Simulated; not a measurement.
# Fe_Al in AlN (F-43m), charge +1, part 2 of 2

One charge state (+1) of a substitutional impurity in AlN (F-43m), run in a cell of 54 host atoms with 1 Al taken out and 1 Fe put in.

Plane-wave PAW DFT, r2SCAN; relaxation and single points of a defect supercell at fixed charge in a uniform background.

So far: The structure; Geometry, r2SCAN.

## 3. Single point

Level of this step: plane-wave PAW DFT, r2SCAN; single point of a charged defect supercell on the structure relaxed with r2SCAN; PAW set soft_1.

Defect states can disperse in a cell of this size, so the energy is taken again at a 2×2×2 shifted mesh, on the relaxed structure. This run also reports how far each state near the gap is spread, and the spin density at the nuclei.

The sampling is now a 2×2×2 shifted mesh.

qp1_M2.point/input.yaml reads:

```yaml
crystal:
  checkpoint: "../qp1_M2.relax.run"
  host: checkpoint
total_charge: 1
basis:
  ecutwfc: 500
  xc_grid: 2
hamiltonian:
  xc: r2scan
  pseudopotentials: { kind: paw, paw: { folder: soft_1 } }
kpoints:
  mp_grid: { grid: [2, 2, 2], shift: [0.5, 0.5, 0.5] }
magnetization:
  spin_polarized: true
  initial_magnetization: 2
  spin_locking: { lock_magnetization: hard }
scf:
  occupations: { method: fermi_dirac, width: 0.01 }
  max_iter: 100
output:
  forces: true
  eigenvalues: true
  charged_corrections:
    epsilon: 4.64
    static_epsilon: 8.51
    defect_position: [0.333333, 0.666667, 0.666667]
  eigenstates: { localisation: true }
  populations: true
  efg: {}
checkpoint:
  read: "../qp1_M2.relax.run"
  write: "../qp1_M2.point.run"
  compress: false
  write_wavefunctions: false
  write_every: 100000
```

The run is started by

```bash
> dft run input.yaml --threads 4 --pin off --max-ram 7536MiB --backend cpu --events-out ev --progress --plain --runs-dir out
```

Numbers of over 12 decimals in the logs are rounded to 6 here.

Log:

```text
[...]
crystal.checkpoint: the structure is that of <dir>, a `relax` run, at its step 8: its result, under r2scan at a charge of 1 e; 54 atoms read, 1 with a starting moment; crystal.structure_sha256 for this input is
[...]
Crystal: 54 atoms, lattice volume = 563.102 Å³
Basis set: ecut = 500 eV, 14331 PW (Γ), exchange–correlation on 144×144×144 points (8 copies of the dense FFT grid, shifted against one another)
Bands: 169, of which v1, the nominal top of the filled ones, is band 114 counted from 1 (113 counted from 0)
Symmetry: 1 space group operations
[...]
k-points: 4 of 8 (time reversal used)
[...]
Stability of the state it starts from, as read at its close in the collinear treatment: not read, because the mixer in use, unlike msr1, does not test its closes by its own steps (another_mixer); its run was given moments
Starting moments: Σ|m| = 2 μB on 1 of 54 sites; this step starts from the density that it was given
[...]
SCF iter  14: F=-29016.633043 eV  HF=-29016.633043 eV  |F-HF|=1.08e-7  |Δ(HF+E_count)|=   4.34e-7  Δρ=2.37e-6 (↑2.37e-6 ↓2.34e-6)  dr2=4.37e-8  dr2_τ=5.75e-10  dr2_m=3.28e-9  M=2.000 μB ∫|m|=2.623 μB  ethr=4.39e-11  ⟨swp⟩=12.8  Hψ=7733  notcnv=0
SCF 1 converged in 14 iterations: F = -29016.633043 eV  dr2 = 4.37e-8
[...]
this state was not tested for a lower state beside it, because the mixer in use, unlike msr1, does not test its closes by its own steps (another_mixer; see scf.mixing.algorithm and scf.lower_state_search)
SCF converged after 14 iterations
Magnetization: 2.0000 μB (115.0000 up, 113.0000 down)
Absolute magnetization: 2.6855 μB (∫|ρ↑−ρ↓|, with the PAW one-centre terms)
[...]
Per-site moments (μB) at R_I (Å): [(-1.864148040776736e-5, 0.778973), (-4.8031555224194035e-5, 0.777220), (3.450671642798822e-5, 0.778052), [... 51 left out ...]
Free energy (F): -29016.633043 eV
[...]
Internal energy: -29016.633043 eV  (E = F + TS)
E sigma→0 (E₀):  -29016.633043 eV
Fermi energy:    8.091449 (↑ 8.085892, ↓ 8.342596) eV
[...]
--- Forces (eV/Å), atoms counted from 1 ---
  atom   1  Al     0.05055392     0.02637595     0.02977987
  atom   2  N     -0.05097159    -0.03784418    -0.04747083
  [... 10 atoms left out ...]
  atom  13  Al     0.03794314    -0.05103769     0.00927349
  [... 4 atoms left out ...]
  atom  18  N     -0.08403840    -0.01482140     0.00161029
  [... 6 atoms left out ...]
  atom  25  Al    -0.05290780     0.04451429     0.00917718
  [... 4 atoms left out ...]
  atom  30  N     -0.01892459    -0.09227155    -0.00345273
  atom  31  Al     0.03238110     0.04127010    -0.02264839
  [... 2 atoms left out ...]
  atom  34  N      0.04747761     0.04185346    -0.17882482
  atom  35  Fe     0.02674981     0.02677489     0.12901349
  atom  36  N     -0.04809797    -0.05417117    -0.04340222
  [... 10 atoms left out ...]
  atom  47  Al     0.01861076     0.05106301    -0.04893924
  [... 5 atoms left out ...]
  atom  53  Al    -0.01165784     0.05292377     0.05484598
  [... 1 atom left out ...]
  max |Σ_I F_I| component: 1.58e-2 eV/Å
--- PAW observables at the nuclei: V_zz in 10²¹ V/m², potentials from the cell's mean, atoms counted from 1 ---
  [... 24 lines on atoms farther from the defect left out ...]
  atom  13  Al V_zz =    +1.435484   η = 0.4177   by run symmetry: allowed
            electrostatic potential = -1230.767413 V   contact ρ = 10108.208300 e/Å³   contact ρ_s (e/Å³): all electrons +0.014550, valence +0.014899
  [... 8 lines on atoms farther from the defect left out ...]
  atom  18  N  V_zz =    +3.697268   η = 0.5683   by run symmetry: allowed
[...]
atom  25  Al V_zz =    +1.424438   η = 0.4303   by run symmetry: allowed
[...]
atom  30  N  V_zz =    +3.735877   η = 0.5558   by run symmetry: allowed
[...]
atom  31  Al V_zz =    +0.718332   η = 0.3005   by run symmetry: allowed
[...]
atom  34  N  V_zz =    +4.532865   η = 0.0580   by run symmetry: allowed
[...]
atom  35  Fe V_zz =   +16.331228   η = 0.6876   by run symmetry: allowed
[...]
atom  36  N  V_zz =    +0.777919   η = 0.4904   by run symmetry: allowed
[...]
atom  47  Al V_zz =    +1.485872   η = 0.3581   by run symmetry: allowed
[...]
atom  53  Al V_zz =    +0.482976   η = 0.2122   by run symmetry: allowed
[...]
--- Charged-cell corrections in eV (Makov–Payne, q = +1.000 e, ε = 4.640 of the electrons, 8.510 with the ions) ---
[...]
E_corr1          = +0.542727  (monopole, q²α_M/2εL)
  F Makov-Payne    = n/a  (the rows are of the electrons' constant alone; dft place-levels tells what screens the charge)
[...]
--- Band table (eV; the first three rows and the last of 8) ---
[...]
[... further k-points left out ...]
--- Löwdin populations: 54 sites ---
  site symbol       q [e]    m [muB]
     0     Al      1.8771     0.0000
     1      N      6.0408    -0.0000
  [... 10 atoms left out ...]
    12     Al      1.8960     0.0020
  [... 4 atoms left out ...]
    17      N      5.8954     0.0031
  [... 6 atoms left out ...]
    24     Al      1.8959     0.0021
  [... 4 atoms left out ...]
    29      N      5.8942     0.0007
    30     Al      1.8956     0.0059
  [... 2 atoms left out ...]
    33      N      5.8674     0.0572
    34     Fe     14.6975     1.7106
    35      N      6.0052     0.1353
  [... 10 atoms left out ...]
    46     Al      1.8929     0.0055
  [... 5 atoms left out ...]
    52     Al      1.8963     0.0020
  [... 1 atom left out ...]
  spilling = 0.007554 (of n_electrons = 228.000000)
```

The job ended after 1.9 min (4 threads of Arm Neoverse V2, shared host; peak memory 3 GiB; 7.1 min of CPU time).

Under r2SCAN at a 2×2×2 shifted mesh the largest force component on this structure is 0.18 eV/Å, so it isn't at rest in these settings.

States next to the filling edge at the first k-point, on the run's own zero (eigenstates.tsv). The participation number counts the atoms that a state is spread over, of 54; bands count from 0.

| spin | band | energy (eV) | occupation | participation | largest share on | share |
| --- | --- | --- | --- | --- | --- | --- |
| down | 107 | 6.485 | 1.00 | 29.1 | N6 | 0.05 |
| down | 108 | 6.549 | 1.00 | 29.8 | N38 | 0.06 |
| down | 109 | 6.556 | 1.00 | 29.9 | N38 | 0.06 |
| down | 110 | 6.783 | 1.00 | 25.7 | N44 | 0.07 |
| down | 111 | 6.789 | 1.00 | 25.8 | N40 | 0.07 |
| down | 112 | 7.833 | 1.00 | 2.5 | Fe35 | 0.62 |
| down | 113 | 8.812 | 0.00 | 1.8 | Fe35 | 0.74 |
| down | 114 | 9.307 | 0.00 | 2.9 | Fe35 | 0.56 |
| down | 115 | 9.354 | 0.00 | 2.8 | Fe35 | 0.57 |
| down | 116 | 10.226 | 0.00 | 2.6 | Fe35 | 0.61 |
| down | 117 | 12.113 | 0.00 | 48.9 | Al37 | 0.03 |
| up | 109 | 6.535 | 1.00 | 29.3 | N38 | 0.05 |
| up | 110 | 6.678 | 1.00 | 20.3 | Fe35 | 0.12 |
| up | 111 | 6.777 | 1.00 | 25.3 | N38 | 0.07 |
| up | 112 | 6.782 | 1.00 | 25.8 | N40 | 0.07 |
| up | 113 | 7.078 | 1.00 | 5.7 | Fe35 | 0.38 |
| up | 114 | 7.813 | 1.00 | 4.5 | Fe35 | 0.38 |
| up | 115 | 8.612 | 0.00 | 3.8 | Fe35 | 0.46 |
| up | 116 | 8.796 | 0.00 | 3.4 | Fe35 | 0.50 |
| up | 117 | 12.066 | 0.00 | 49.6 | Al9 | 0.03 |
| up | 118 | 12.103 | 0.00 | 49.0 | Al9 | 0.03 |
| up | 119 | 12.108 | 0.00 | 48.8 | Al9 | 0.03 |

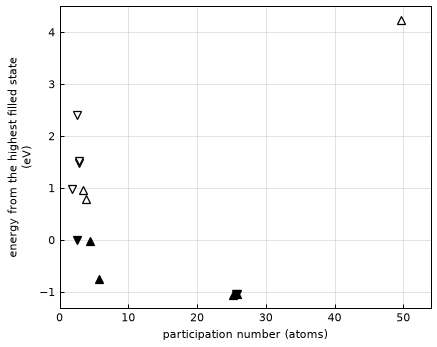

States next to the filling edge at the first k-point: energy against spread. Filled marks are occupied, open marks empty; triangles up and down are the spins.

Under r2SCAN at the first k-point of a 2×2×2 shifted mesh, the highest filled state is spin down, spread over 2 of 54 atoms, and the lowest empty one, 0.78 eV above it, is spin up, spread over 4 of 54 atoms.

Valence electrons by atom (Löwdin), nearest atoms first, with the excess over far atoms of the same element, which can also hold differences between inequivalent host sites (the log counts sites from 0):

| atom | distance from the centre (Å) | electrons | excess |
| --- | --- | --- | --- |
| Fe35 | 0.02 | 14.698 | - |
| N30 | 1.86 | 5.894 | -0.143 |
| N34 | 1.86 | 5.867 | -0.169 |
| N18 | 1.87 | 5.895 | -0.142 |
| N36 | 1.92 | 6.005 | -0.032 |
| Al25 | 3.10 | 1.896 | 0.018 |
| Al31 | 3.10 | 1.896 | 0.018 |
| Al47 | 3.10 | 1.893 | 0.015 |

The largest moments in the atoms' spheres: Fe35 1.56, N36 0.07, N34 0.04, N20 -0.01, N50 -0.01, N32 0.01 μB.

Isotropic hyperfine couplings from the contact spin densities (Fermi contact term with core polarisation, no dipolar part), the largest:

| atom | isotope | distance from the centre (Å) | contact spin density (e/Å³) | A (MHz) |
| --- | --- | --- | --- | --- |
| Al33 | 27Al | 3.12 | 0.173 | 15.0 |
| N36 | 14N | 1.92 | 0.508 | 12.2 |
| Fe35 | 57Fe | 0.02 | -0.910 | -9.8 |
| Al29 | 27Al | 3.12 | 0.109 | 9.4 |
| Al17 | 27Al | 3.12 | 0.106 | 9.2 |
| Al47 | 27Al | 3.10 | 0.0959 | 8.3 |
| Al51 | 27Al | 3.11 | 0.0954 | 8.2 |
| Al21 | 27Al | 3.11 | 0.0947 | 8.2 |
| Al5 | 27Al | 3.11 | 0.0932 | 8.1 |
| Al23 | 27Al | 3.11 | -0.0879 | -7.6 |

From the caveats of place-levels on the r2SCAN run of this state at a 2×2×2 shifted mesh, each cut to its opening words:

- charge +1 (2 μB): its alignment with the host at atomic sites is doubtful: the mean over the far sites moves by -0.1247 eV from their farther parts to their nearer, more than [...]
- charge +1 (2 μB): flagged: stability check not made

## 4. Results

| Quantity | Value |
| --- | --- |
| charge | +1 |
| total moment | 2.00 μB, locked in the input |
| energy over the lowest state of this charge, uncorrected | 0.76 eV |
| energy gained in the first finished relaxation of this state as set up | 1.52 eV, from the randomly displaced start |
| largest displacement from the ideal sites | 0.05 Å |
| neighbours of Fe35 | N 1.85, N 1.86, N 1.86, N 1.93, Al 3.10, Al 3.10, Al 3.10, Al 3.10, Al 3.10, Al 3.11, Al 3.11, Al 3.11, Al 3.11, Al 3.12 Å |
| correction by place-levels, image charge and alignment (r2SCAN) | 0.43 eV |
| move of Fe35 off its site | 0.02 Å |
| highest filled state at the first k-point | spin down, spread over 2 of 54 atoms |
| lowest empty state at the first k-point | 0.78 eV above it, spin up, spread over 4 of 54 atoms |
| largest moment in an atom's sphere | 1.56 μB on Fe35 |

What this shows: At charge +1 the cell relaxes by 1.52 eV from its start (a figure that depends in part on that start) in its first finished relaxation; after the last one (r2SCAN) atoms stand up to 0.05 Å from the ideal sites; at the first k-point the highest filled state is spread over 2 of 54 atoms and the lowest empty one lies 0.78 eV above it. place-levels (r2SCAN) holds charge +1 at 4 μB (lowest), 0 μB (0.52 eV over the lowest) and 2 μB (0.76 eV over the lowest), and puts (+1/0) at 0.48 eV above the valence top, with a gap of 3.92 eV. Another run of this charge, with another spin or start, lies 0.76 eV lower under r2SCAN at a 2×2×2 shifted mesh, so this is not the ground state. The energy fell by 1.518 eV from the randomly displaced start; against the sites as typed, Al17 ends farthest off, by 0.05 Å, once the mean shift is taken out. Keep in mind: r2SCAN makes the gap too small and tends to spread out bound carriers; force components of up to 0.18 eV/Å remain in a run at the final settings.

[Logs are printed without paths, hosts, clocks, repeated set-up lines and the standing remarks that a program may print on its own settings, such as how far it seeks lower states.]

[Hosts, paths, dates, database ids (printed as entryN), source tags and the programs' standing remarks are cut or masked in the printed files.]

[A defect's name tells the site on which it was built; relaxed atoms can leave that site.]

[For some hosts the program warned that the k-mesh of the response run may be too coarse for force constants and the static dielectric constant; such warnings are not shown here.]
